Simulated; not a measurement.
# Band structure of Lu₂CCl₂

A single layer of Lu₂CCl₂ with a hexagonal cell, 6.0 Å from its lowest to its highest nuclei; a = 3.531 Å in the plane. These bands were taken from a PBEsol calculation with spin–orbit coupling by the program (a plane-wave cutoff of 420 eV and 9 × 9 × 1 k-points). Dots are the computed points. Zero is the top of the valence band.

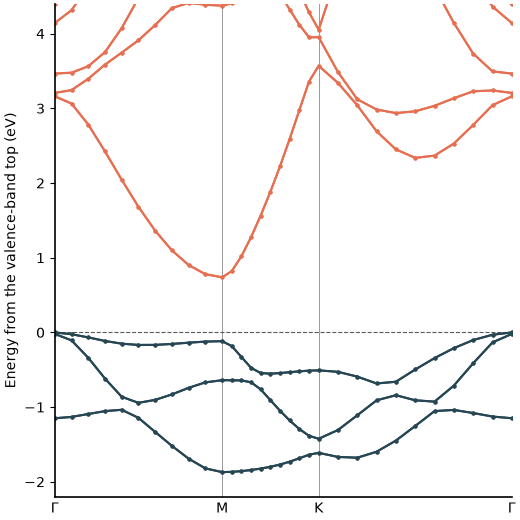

## Exercises

1. Where on the path does the valence band peak?
2. Where does the lowest empty state lie?
3. Is the gap on this path direct, and how large is it?

## Answers

1. At Γ.
2. At M.
3. Indirect, 0.74 eV; the smallest vertical gap is 0.86 eV.

Gaps from PBEsol tend to fall short of measured ones, often by a third or more.

Measured cost: 93 s on 4 threads of Arm Neoverse V2, shared host (SCF and bands, PBEsol, spin-orbit, Lu2CCl2, 5 atoms, k-mesh 9×9×1, cutoff 420 eV).
